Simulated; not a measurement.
# AgOF: what a guessed cell relaxes into

Aim: relax a trial structure of AgOF and see where it ends.

Program: an electronic-structure code. Level of theory: DFT PBE, scalar-relativistic, plane waves, PAW. These are calculated values, not measurements.

## 1. The starting structure

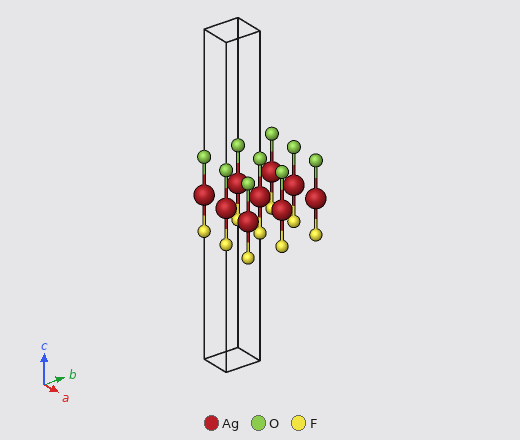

Start, viewed slightly off an axis; silver red, oxygen green, fluorine yellow. 2×2×1 cells are drawn. Atoms on the faces are drawn again on the opposite ones.

Structure file:

```
Ag O F
1.0
     3.13079    0.00000    0.00000
    -1.56539    2.71134    0.00000
     0.00000    0.00000   19.00000
Ag O F
1 1 1
Direct
  0.00000 0.00000 0.49716
  0.00000 0.00000 0.61282
  0.00000 0.00000 0.38718
```

Recipe of the guess: Janus sheet modelled on a layer of AgF2. Lengths come from tabulated atomic sizes and are only a guess.

Only a and b are periodic; c spans vacuum, so the box's volume, pressure and space group aren't properties of the sheet.

## 2. Probe: one point on a coarse mesh

input.yaml reads:

```yaml
crystal:
  lattice:
    - [3.1307863, 0.0, 0.0]
    - [-1.56539315, 2.71134002, 0.0]
    - [0.0, 0.0, 19.0]
  atoms:
    - { symbol: Ag, position: [0.0, 0.0, 0.49715789] }
    - { symbol: O, position: [0.0, 0.0, 0.61281731] }
    - { symbol: F, position: [0.0, 0.0, 0.38718269] }
  periodic: [true, true, false]
basis:
  ecutwfc: 420
kpoints:
  mp_grid: { grid: [6, 6, 1] }
hamiltonian:
  xc: pbe
scf:
  occupations: { method: gaussian, width: 0.1 }
  lower_state_search: "off"
output:
  forces: true
  stress: true
  eigenvalues: true
```

Started as:

```
$ dft run input.yaml --threads 1 --pin off --max-ram 2560MiB --backend cpu --events-out ev --progress --plain --runs-dir out
```

Log (excerpt; [...] marks lines left out):

```text
[...]
SCF converged after 10 iterations
Free energy (F): -8959.053916 eV
[...]
E sigma→0 (E₀):  -8959.031768 eV
Entropy (-TS):   -0.044295 eV (-14.765 meV/atom)
Fermi energy:    -9.949091 eV
[...]
--- Forces (eV/Å), atoms counted from 1 ---
  atom   1  Ag    -0.00000000     0.00000000     0.42074864
  atom   2  O      0.00000000     0.00000000    -2.31275881
  atom   3  F     -0.00000000     0.00000000     1.89205039
[...]
--- 2D stress c σ (N/m, compression-positive) ---
       -2.490244      -0.000000       0.000000
       -0.000000      -2.490244      -0.000000
        0.000000       0.000000       0.000000
  P = ½ c Tr σ = -2.4902 N/m
--- Band table (eV; the first three rows and the last of 7) ---
  k-point 0: bands = ["-100.9425", "-64.4817", "-64.3275", "-64.3275", "-29.7234", "-25.7780", "-14.2995", "-13.2129", "-13.2129", "-13.1122", "-12.7570", "-12.7570", "-11.4935", "-10.0595", "-10.0595", "-9.6096", "-9.6096", "-7.2183", "-2.6455", "-0.9083"]
[...]
```

Wall time 7.7 s (1 thread of Arm Neoverse N1, shared host); peak memory 0.41 GiB.

Read-out: largest force 2.31 eV/Å, gap on this mesh none (metal). A cheap, loose relaxation comes first.

## 3. Spin check on a coarse mesh

input.yaml: that of step 2 with these lines changed.

```diff
@@ -6,3 +6,3 @@
   atoms:
-    - { symbol: Ag, position: [0.0, 0.0, 0.49715789] }
+    - { symbol: Ag, position: [0.0, 0.0, 0.49715789], spin: 1.0 }
     - { symbol: O, position: [0.0, 0.0, 0.61281731] }
@@ -23 +23,4 @@
   eigenvalues: true
+  populations: true
+magnetization:
+  spin_polarized: true
```

Started as:

```
$ dft run input.yaml --threads 1 --pin off --max-ram 2560MiB --backend cpu --events-out ev --progress --plain --runs-dir out
```

Log (excerpt; [...] marks lines left out):

```text
[...]
SCF converged after 28 iterations
an eigenvalue changed by more than its tolerance at an iteration that met the thresholds in force, so the SCF went on 2 times, its first undamped step at iteration 25: the last check found none over its tolerance
Magnetization: 2.0000 μB (17.0000 up, 15.0000 down)
Absolute magnetization: 2.0946 μB (∫|ρ↑−ρ↓|, with the PAW one-centre terms)
[...]
       -0.000000      -1.762394      -0.000000
        0.000000       0.000000       0.000000
  P = ½ c Tr σ = -1.7624 N/m
--- Band table (eV; the first three rows and the last of 14) ---
[... band rows left out ...]
[...]
  ° read free of the cell's end (the report's vacuum.weakly_bound_levels)
--- Löwdin populations: 3 sites ---
  site symbol       q [e]    m [muB]
     0     Ag     18.2685     0.1971
     1      O      6.2547     1.5040
     2      F      7.3659     0.3211
  spilling = 0.003467 (of n_electrons = 32.000000)
```

It took 39 s on 1 thread of Arm Neoverse N1, shared host; peak memory 0.47 GiB.

By site:

```csv
atom,moment in the atom's sphere (μB),Löwdin electrons
Ag1,0.22,18.27
O2,1.35,6.25
F3,0.30,7.37
```

The same cell is solved with trial moments on Ag. The largest site moment that stays is 1.35 μB and the cell's total 2.00 μB. The workflow keeps spin only above 0.25 μB on a site, so spin is kept from here on.

[end of part 1 of 3]
